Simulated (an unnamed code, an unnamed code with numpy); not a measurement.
# InSe: photoexcited carriers and the lattice, part 2 of 2

Wanted: the softening of InSe under strong photoexcitation. The cell was relaxed beforehand at this level; its volume lies 1.1 % under that of the starting entry.

unnamed code; DFT PBEsol, scalar-relativistic, plane waves, PAW.

So far. Step 3 (Self-consistent run, excited electrons 0 e/cell): At this level the gap is 0.73 eV on the k-mesh of the self-consistent run, which can miss the band edges.

## 4. Phonons, excited electrons 0 e/cell

Small displacements give forces, and their differences give the force constants; the supercell sets the range that they can have.

The input, input.yaml:

```yaml
crystal:
  lattice:
    - [5.8745998112, -2.0553094317, -0.0053857852]
    - [5.8745998112, 2.0553094317, -0.0053857852]
    - [-1.605094838, 0.0, 4.2720322025]
  atoms:
    - { symbol: In, position: [0.8858004622, 0.8858004622, 0.029062343] }
    - { symbol: In, position: [0.1141995378, 0.1141995378, 0.970937657] }
    - { symbol: Se, position: [0.6547072593, 0.6547072593, 0.6374291202] }
    - { symbol: Se, position: [0.3452927407, 0.3452927407, 0.3625708798] }
kpoints:
  mp_grid: { grid: [10, 10, 8] }
hamiltonian:
  xc: pbesol
scf:
  occupations: { method: fermi_dirac, width: 0.026 }
  n_extra_bands: 10
output:
  eigenvalues: true
phonons:
  method: fd
  supercell: [1, 1, 1]
```

The run is started by

```bash
$ dft run input.yaml --threads 4 --pin off --max-ram 8192MiB --backend cpu --events-out ev --progress --plain --runs-dir out
```

Numbers of over 12 decimals in the logs are rounded to 6 here.

The log of the run:

```text
[...]
Crystal: 4 atoms, lattice volume = 103.127 Å³
Basis set: ecut = 420 eV, 2029 PW (Γ), exchange–correlation on 90×90×64 points (8 copies of the dense FFT grid, shifted against one another)
Bands: 39, of which v1, the nominal top of the filled ones, is band 29 counted from 1 (28 counted from 0)
Symmetry: 4 space group operations
k-points: 227 of 800
[...]
SCF iter   1: F=—  HF=-21901.123265 eV  |F-HF|=—  |Δ(HF+E_count)|=         —  Δρ=3.63e-3  dr2=2.08e-2  ethr=1.77e-3  ⟨swp⟩=6.6  Hψ=37365  notcnv=0  defer=128
[...]
SCF iter   9: F=-21901.113736 eV  HF=-21901.113736 eV  |F-HF|=1.82e-11  |Δ(HF+E_count)|=  5.53e-10  Δρ=1.66e-7  dr2=3.57e-11  ethr=1.00e-12  ⟨swp⟩=10.3  Hψ=43488  notcnv=0
SCF 1 converged in 9 iterations: F = -21901.113736 eV  dr2 = 3.57e-11
[...]
Symmetry: 2 space group operations
k-points: 227 of 800 (time reversal used)
[...]
SCF iter   7: F=-21901.113706 eV  HF=-21901.113706 eV  |F-HF|=1.09e-11  |Δ(HF+E_count)|=  2.55e-11  Δρ=6.00e-8  dr2=4.59e-12  ethr=1.00e-12  ⟨swp⟩=5.0  Hψ=34163  notcnv=0
SCF 2 converged in 7 iterations: F = -21901.113706 eV  dr2 = 4.59e-12
[...]
SCF iter   4: F=-21901.113707 eV  HF=-21901.113707 eV  |F-HF|=0.00e0  |Δ(HF+E_count)|=  7.28e-12  Δρ=3.20e-8  dr2=1.93e-12  ethr=1.00e-12  ⟨swp⟩=5.0  Hψ=35868  notcnv=0
SCF 3 converged in 4 iterations: F = -21901.113707 eV  dr2 = 1.93e-12
[...]
Symmetry: 1 space group operations
k-points: 404 of 800 (time reversal used)
[...]
SCF iter   7: F=-21901.113725 eV  HF=-21901.113725 eV  |F-HF|=3.64e-12  |Δ(HF+E_count)|=  2.55e-11  Δρ=5.87e-8  dr2=4.30e-12  ethr=1.00e-12  ⟨swp⟩=5.2  Hψ=59455  notcnv=0
SCF 4 converged in 7 iterations: F = -21901.113725 eV  dr2 = 4.30e-12
[...]
SCF iter   4: F=-21901.113724 eV  HF=-21901.113724 eV  |F-HF|=3.64e-12  |Δ(HF+E_count)|=  1.09e-11  Δρ=2.75e-8  dr2=1.43e-12  ethr=1.00e-12  ⟨swp⟩=5.0  Hψ=62725  notcnv=0
SCF 5 converged in 4 iterations: F = -21901.113724 eV  dr2 = 1.43e-12
[...]
SCF iter   7: F=-21901.113718 eV  HF=-21901.113718 eV  |F-HF|=0.00e0  |Δ(HF+E_count)|=  3.64e-12  Δρ=6.45e-8  dr2=4.10e-12  ethr=1.00e-12  ⟨swp⟩=5.0  Hψ=38148  notcnv=0
SCF 6 converged in 7 iterations: F = -21901.113718 eV  dr2 = 4.10e-12
[...]
SCF iter   4: F=-21901.113724 eV  HF=-21901.113724 eV  |F-HF|=3.64e-12  |Δ(HF+E_count)|=  7.28e-12  Δρ=3.18e-8  dr2=1.54e-12  ethr=1.00e-12  ⟨swp⟩=5.0  Hψ=35714  notcnv=0
SCF 7 converged in 4 iterations: F = -21901.113724 eV  dr2 = 1.54e-12
[...]
SCF iter   7: F=-21901.113719 eV  HF=-21901.113719 eV  |F-HF|=0.00e0  |Δ(HF+E_count)|=  7.28e-12  Δρ=7.09e-8  dr2=5.12e-12  ethr=1.00e-12  ⟨swp⟩=5.7  Hψ=64658  notcnv=0
SCF 8 converged in 7 iterations: F = -21901.113719 eV  dr2 = 5.12e-12
[...]
SCF iter   4: F=-21901.113720 eV  HF=-21901.113720 eV  |F-HF|=3.64e-12  |Δ(HF+E_count)|=  3.64e-12  Δρ=3.53e-8  dr2=1.70e-12  ethr=1.00e-12  ⟨swp⟩=5.0  Hψ=63452  notcnv=0
SCF 9 converged in 4 iterations: F = -21901.113720 eV  dr2 = 1.70e-12
SCF converged after 9 iterations
Free energy (F): -21901.113736 eV
[...]
Internal energy: -21901.113736 eV  (E = F + TS)
E sigma→0 (E₀):  -21901.113736 eV
Fermi energy:    8.909958 eV
[...]
--- Forces (eV/Å), atoms counted from 1 ---
  atom   1  In     0.00028441     0.00000000    -0.00019072
  atom   2  In    -0.00028441    -0.00000000     0.00019072
  atom   3  Se     0.00121534     0.00000000     0.00038742
  atom   4  Se    -0.00121534    -0.00000000    -0.00038742
  max |Σ_I F_I| component: 0.00e0 eV/Å
--- Band table (eV; the first three rows and the last of 227) ---
  k-point 0: bands = [... 25 lower, 5.8813, 6.1546, 6.6637, 7.0144, 11.1451, 11.8956, 12.3978, 13.4996, ... 6 higher]
  k-point 1: bands = [... 25 lower, 6.2057, 6.2267, 7.0715, 7.1409, 10.9447, 11.2875, 12.6376, 13.0807, ... 6 higher]
  k-point 2: bands = [... 25 lower, 6.3515, 6.8893, 7.1914, 7.8773, 10.3010, 10.4846, 12.4277, 12.9783, ... 6 higher]
  k-point 226: bands = [... 25 lower, 6.8998, 6.9330, 7.3098, 8.1238, 10.5164, 11.4785, 11.6179, 12.4332, ... 6 higher]
--- Phonons: 8 displaced members + reference (amplitude 0.0025 Å, Σ member SCF iterations 44) ---
  symmetry images taken by strict's conditions (phonons.symmetry_images: auto; settled by no image being taken that strict refuses)
  ASR residual: 3.523e-4 → 0.000e0 eV/Å²; symmetrization residual: 8.232e-5 eV/Å²
  largest component of a force at the reference: 1.2e-3 eV/Å
  ASR residual per site (eV/Å²): 2.06e-4 2.06e-4 3.52e-4 3.52e-4
  Γ frequencies (cm⁻¹): 0.00 0.00 0.00 51.94 60.36 134.76 136.29 141.56 163.24 163.37 164.48 212.21
  density of states and harmonic sums: on the 16×16×15 q-mesh, interpolated from the force constants of a 1×1×1 supercell (no non-analytic term)
  largest difference from the sums on the solved wave vectors: F 6.58e-1 eV, S 8.90e-4 and C_V 2.32e-4 eV/K
  zero-point energy: 0.083130 eV/cell   skipped modes (ω ≤ 0): 357, of them read as no rigid motion or as one in doubt: 354 (3.023e-1 modes/cell left out, lowest -41.26 cm⁻¹)   left out of the sums: 2.53e-2 of the cell's modes: C_V's classical limit lies that fraction below 3 k_B per atom; for a crystal, a wire or a layer, F and S can be off by more, and a phonons.interpolated_qmesh denser along its periods is the remedy for the sampling
```

Wall time 3.5 min (4 threads of Arm Neoverse V1, shared host); peak memory 1.6 GiB.

This step gave:

| Property | Result |
| --- | --- |
| point group | 2/m |

## 5. Self-consistent run, excited carriers

input.yaml: that of step 4 with these lines changed.

```diff
@@ -15,8 +15,8 @@
 scf:
-  occupations: { method: fermi_dirac, width: 0.026 }
+  occupations: { method: fermi_dirac, width: 0.026, conduction_electrons: 0.04 }
   n_extra_bands: 10
 output:
+  forces: true
+  stress: true
   eigenvalues: true
-phonons:
-  method: fd
-  supercell: [1, 1, 1]
+  populations: true
```

The log of the run:

```text
[...]
Crystal: 4 atoms, lattice volume = 103.127 Å³
Basis set: ecut = 420 eV, 2029 PW (Γ), exchange–correlation on 90×90×64 points (8 copies of the dense FFT grid, shifted against one another)
Bands: 40, of which v1, the nominal top of the filled ones, is band 29 counted from 1 (28 counted from 0)
Symmetry: 4 space group operations
[...]
k-points: 227 of 800
[...]
k-point 2: bands = [... 25 lower, 6.3491, 6.8841, 7.1888, 7.8718, 10.3007, 10.4824, 12.4258, 12.9767, ... 7 higher]
  k-point 226: bands = [... 25 lower, 6.8975, 6.9303, 7.3075, 8.1164, 10.5153, 11.4791, 11.6155, 12.4310, ... 7 higher]
--- Löwdin populations: 4 sites ---
  site symbol       q [e]
     0     In     12.7670
     1     In     12.7670
     2     Se     16.1825
     3     Se     16.1825
  spilling = 0.001742 (of n_electrons = 58.000000)
[key lines of the parts left out:]
SCF converged after 10 iterations
Free energy (F): -21901.073089 eV
Fermi energy:    8.893954 (holes 8.295713, electrons 9.492195) eV
P = ⅓ Tr σ = 0.0999 GPa (0.999 kbar)
```

The job ended after 20 s (4 threads; peak memory 0.9 GiB).

## 6. Phonons, excited electrons 0.04 e/cell

input.yaml: that of step 5 with these lines changed.

```diff
@@ -18,5 +18,5 @@
 output:
-  forces: true
-  stress: true
   eigenvalues: true
-  populations: true
+phonons:
+  method: fd
+  supercell: [1, 1, 1]
```

The log of the run:

```text
[...]
Crystal: 4 atoms, lattice volume = 103.127 Å³
Basis set: ecut = 420 eV, 2029 PW (Γ), exchange–correlation on 90×90×64 points (8 copies of the dense FFT grid, shifted against one another)
Bands: 40, of which v1, the nominal top of the filled ones, is band 29 counted from 1 (28 counted from 0)
Symmetry: 4 space group operations
k-points: 227 of 800
[...]
k-point 2: bands = [... 25 lower, 6.3490, 6.8841, 7.1888, 7.8717, 10.3006, 10.4824, 12.4258, 12.9766, ... 7 higher]
  k-point 226: bands = [... 25 lower, 6.8975, 6.9302, 7.3075, 8.1164, 10.5153, 11.4791, 11.6155, 12.4311, ... 7 higher]
[...]
ASR residual: 1.583e-4 → 0.000e0 eV/Å²; symmetrization residual: 6.907e-5 eV/Å²
  largest component of a force at the reference: 4.9e-2 eV/Å
  ASR residual per site (eV/Å²): 1.58e-4 1.58e-4 1.58e-4 1.58e-4
[...]
[key lines of the parts left out:]
SCF converged after 14 iterations
Free energy (F): -21901.073089 eV
Fermi energy:    8.893936 (holes 8.295703, electrons 9.492169) eV
```

Run time: 4 min. Hardware: 4 threads; peak memory 1.6 GiB.

## 7. Self-consistent run, excited carriers

input.yaml: that of step 6 with these lines changed.

```diff
@@ -15,8 +15,8 @@
 scf:
-  occupations: { method: fermi_dirac, width: 0.026, conduction_electrons: 0.04 }
+  occupations: { method: fermi_dirac, width: 0.026, conduction_electrons: 0.16 }
   n_extra_bands: 10
 output:
+  forces: true
+  stress: true
   eigenvalues: true
-phonons:
-  method: fd
-  supercell: [1, 1, 1]
+  populations: true
```

The log of the run:

```text
[...]
Crystal: 4 atoms, lattice volume = 103.127 Å³
Basis set: ecut = 420 eV, 2029 PW (Γ), exchange–correlation on 90×90×64 points (8 copies of the dense FFT grid, shifted against one another)
Bands: 40, of which v1, the nominal top of the filled ones, is band 29 counted from 1 (28 counted from 0)
Symmetry: 4 space group operations
[...]
k-points: 227 of 800
[...]
k-point 2: bands = [... 25 lower, 6.3394, 6.8686, 7.1785, 7.8562, 10.3004, 10.4736, 12.4227, 12.9714, ... 7 higher]
  k-point 226: bands = [... 25 lower, 6.8881, 6.9194, 7.2992, 8.0966, 10.5095, 11.4801, 11.6113, 12.4271, ... 7 higher]
--- Löwdin populations: 4 sites ---
  site symbol       q [e]
     0     In     12.7797
     1     In     12.7797
     2     Se     16.1688
     3     Se     16.1688
  spilling = 0.001774 (of n_electrons = 58.000000)
[key lines of the parts left out:]
SCF converged after 10 iterations
Free energy (F): -21900.901369 eV
Fermi energy:    8.908226 (holes 8.100050, electrons 9.716402) eV
P = ⅓ Tr σ = 0.4826 GPa (4.826 kbar)
```

Elapsed: 21 s, on 4 threads; peak memory 0.89 GiB.

The largest force, 0.22 eV/Å, shows that the atoms would still move at this level, mesh and basis.

## 8. Phonons, excited electrons 0.16 e/cell

input.yaml: that of step 7 with these lines changed.

```diff
@@ -18,5 +18,5 @@
 output:
-  forces: true
-  stress: true
   eigenvalues: true
-  populations: true
+phonons:
+  method: fd
+  supercell: [1, 1, 1]
```

The log of the run:

```text
[...]
Crystal: 4 atoms, lattice volume = 103.127 Å³
Basis set: ecut = 420 eV, 2029 PW (Γ), exchange–correlation on 90×90×64 points (8 copies of the dense FFT grid, shifted against one another)
Bands: 40, of which v1, the nominal top of the filled ones, is band 29 counted from 1 (28 counted from 0)
Symmetry: 4 space group operations
k-points: 227 of 800
[...]
k-point 2: bands = [... 25 lower, 6.3394, 6.8686, 7.1785, 7.8562, 10.3003, 10.4736, 12.4227, 12.9713, ... 7 higher]
  k-point 226: bands = [... 25 lower, 6.8881, 6.9194, 7.2992, 8.0965, 10.5095, 11.4801, 11.6113, 12.4271, ... 7 higher]
[...]
ASR residual: 1.530e-4 → 0.000e0 eV/Å²; symmetrization residual: 7.102e-5 eV/Å²
  largest component of a force at the reference: 1.6e-1 eV/Å
  ASR residual per site (eV/Å²): 1.53e-4 1.53e-4 1.39e-4 1.39e-4
[...]
[key lines of the parts left out:]
SCF converged after 14 iterations
Free energy (F): -21900.901369 eV
Fermi energy:    8.908208 (holes 8.100039, electrons 9.716378) eV
```

Elapsed: 4 min, on 4 threads; peak memory 1.6 GiB; 16 min of CPU time.

## 9. Self-consistent run, excited carriers

input.yaml: that of step 8 with these lines changed.

```diff
@@ -15,8 +15,8 @@
 scf:
-  occupations: { method: fermi_dirac, width: 0.026, conduction_electrons: 0.16 }
+  occupations: { method: fermi_dirac, width: 0.026, conduction_electrons: 0.4 }
   n_extra_bands: 10
 output:
+  forces: true
+  stress: true
   eigenvalues: true
-phonons:
-  method: fd
-  supercell: [1, 1, 1]
+  populations: true
```

The log of the run:

```text
[...]
Crystal: 4 atoms, lattice volume = 103.127 Å³
Basis set: ecut = 420 eV, 2029 PW (Γ), exchange–correlation on 90×90×64 points (8 copies of the dense FFT grid, shifted against one another)
Bands: 40, of which v1, the nominal top of the filled ones, is band 29 counted from 1 (28 counted from 0)
Symmetry: 4 space group operations
[...]
k-points: 227 of 800
[...]
k-point 2: bands = [... 25 lower, 6.3185, 6.8424, 7.1545, 7.8271, 10.2982, 10.4572, 12.4221, 12.9627, ... 7 higher]
  k-point 226: bands = [... 25 lower, 6.8672, 6.8948, 7.2787, 8.0645, 10.4955, 11.4796, 11.6085, 12.4234, ... 7 higher]
--- Löwdin populations: 4 sites ---
  site symbol       q [e]
     0     In     12.8053
     1     In     12.8053
     2     Se     16.1412
     3     Se     16.1412
  spilling = 0.001846 (of n_electrons = 58.000000)
[key lines of the parts left out:]
SCF converged after 10 iterations
Free energy (F): -21900.457015 eV
Fermi energy:    8.891496 (holes 7.863580, electrons 9.919413) eV
P = ⅓ Tr σ = 1.4211 GPa (14.211 kbar)
```

Elapsed: 20 s, on 4 threads; peak memory 0.9 GiB; 79 s of CPU time.

## 10. Phonons, excited electrons 0.4 e/cell

input.yaml: that of step 9 with these lines changed.

```diff
@@ -18,5 +18,5 @@
 output:
-  forces: true
-  stress: true
   eigenvalues: true
-  populations: true
+phonons:
+  method: fd
+  supercell: [1, 1, 1]
```

The log of the run:

```text
[...]
Crystal: 4 atoms, lattice volume = 103.127 Å³
Basis set: ecut = 420 eV, 2029 PW (Γ), exchange–correlation on 90×90×64 points (8 copies of the dense FFT grid, shifted against one another)
Bands: 40, of which v1, the nominal top of the filled ones, is band 29 counted from 1 (28 counted from 0)
Symmetry: 4 space group operations
k-points: 227 of 800
[...]
k-point 2: bands = [... 25 lower, 6.3185, 6.8424, 7.1544, 7.8271, 10.2982, 10.4572, 12.4221, 12.9627, ... 7 higher]
  k-point 226: bands = [... 25 lower, 6.8671, 6.8948, 7.2787, 8.0645, 10.4955, 11.4795, 11.6085, 12.4234, ... 7 higher]
[...]
ASR residual: 1.774e-4 → 0.000e0 eV/Å²; symmetrization residual: 5.029e-5 eV/Å²
  largest component of a force at the reference: 3.7e-1 eV/Å
  ASR residual per site (eV/Å²): 1.36e-4 1.36e-4 1.77e-4 1.77e-4
[...]
[key lines of the parts left out:]
SCF converged after 13 iterations
Free energy (F): -21900.457015 eV
Fermi energy:    8.891478 (holes 7.863566, electrons 9.919390) eV
```

It took 4.1 min on 4 threads; peak memory 1.6 GiB; 16 min of CPU time.

## 11. The series

This step: DFT PBEsol, scalar-relativistic, plane waves, PAW (unnamed code with numpy post-processing).

At the cell of the ground state; adiabatic phonons, no LO-TO term. Series, by row:

| x electrons a cell held in the conduction bands (e/cell) | carriers (cm^-3) | pressure change (GPa) | gap between the band sets (eV) | Fermi level - valence top (eV) | largest force component (eV/Å) | highest Γ mode (cm⁻¹) | lowest optical Γ mode (cm⁻¹) | lowest mode off Γ (cm⁻¹) |
| --- | --- | --- | --- | --- | --- | --- | --- | --- |
| 0 | 0 | -0.001 | 0.7329 | - | 0.0012 | 212.2 | 51.9 | - |
| 0.04 | 3.88e20 | 0.1 | 0.7397 | - | 0.0494 | 210.6 | 42.6 | - |
| 0.16 | 1.55e21 | 0.482 | 0.758 | - | 0.1609 | 205.8 | 33.8 | - |
| 0.4 | 3.88e21 | 1.421 | 0.7871 | - | 0.3693 | 197.3 | 19.6 | - |

The frequency by x electrons a cell held in the conduction bands:

| x electrons a cell held in the conduction bands (e/cell) | highest Γ mode (cm⁻¹) | lowest optical Γ mode (cm⁻¹) |
| --- | --- | --- |
| 0.000 | 212 | 51.9 |
| 0.040 | 211 | 42.6 |
| 0.160 | 206 | 33.8 |
| 0.400 | 197 | 19.6 |

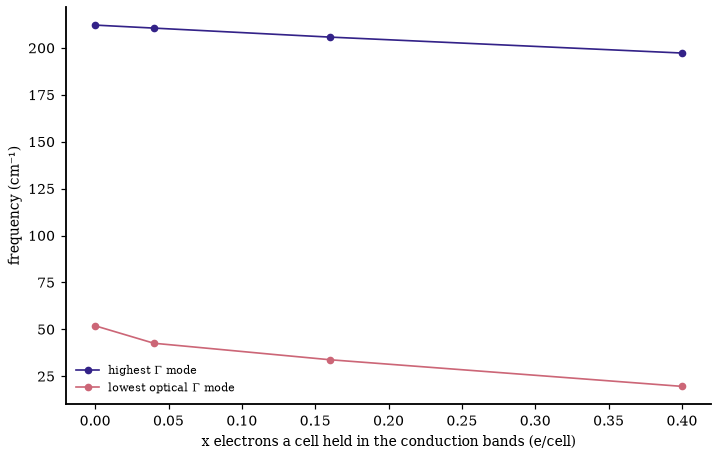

Frequency, plotted against x electrons a cell held in the conduction bands.

## 12. Summary of results

```yaml
x_electrons_a_cell_held_in_the_conduction_bands_e_cell_first_and_last: 0 and 0.4
carriers_cm_minus_3_first_and_last: 0 and 3.88e21
pressure_change_gpa_first_and_last: -0.001 and 1.421
gap_between_the_band_sets_ev_first_and_last: 0.7329 and 0.7871
largest_force_component_ev_a_first_and_last: 0.0012 and 0.3693
highest_gamma_mode_cm_minus1_first_and_last: 212.2 and 197.3
lowest_optical_gamma_mode_cm_minus1_first_and_last: 51.9 and 19.6
```

With 0.4 excited electrons a cell the highest zone-centre frequency falls by 7.0 %. The highest zone-centre frequency goes from 212 to 197 cm⁻¹ at the last point. At the last point the carriers raise the mean pressure on the clamped cell by 1.4 GPa. Frequencies are ranked by size, not followed by pattern, so where modes cross a single mode can soften far more than these figures show. In the members of the series only the zone centre was solved for the phonons. The ions stay at their ground-state places. The gap column is the Kohn–Sham value and leaves out the change in screened exchange among the carriers. Electrons and holes keep separate Fermi levels, as after a light pulse and before recombination. Spin–orbit coupling is left out, which can shift and split bands of the heavier elements.

[Launcher and loader lines and one remark on files are left out of these logs.]

[Logs are printed without paths, hosts, clocks, repeated set-up lines and the standing remarks that a program may print on its own settings, such as how far it seeks lower states.]

[Hosts, paths, dates, database ids (printed as entryN), source tags and the programs' standing remarks are cut or masked in the printed files.]
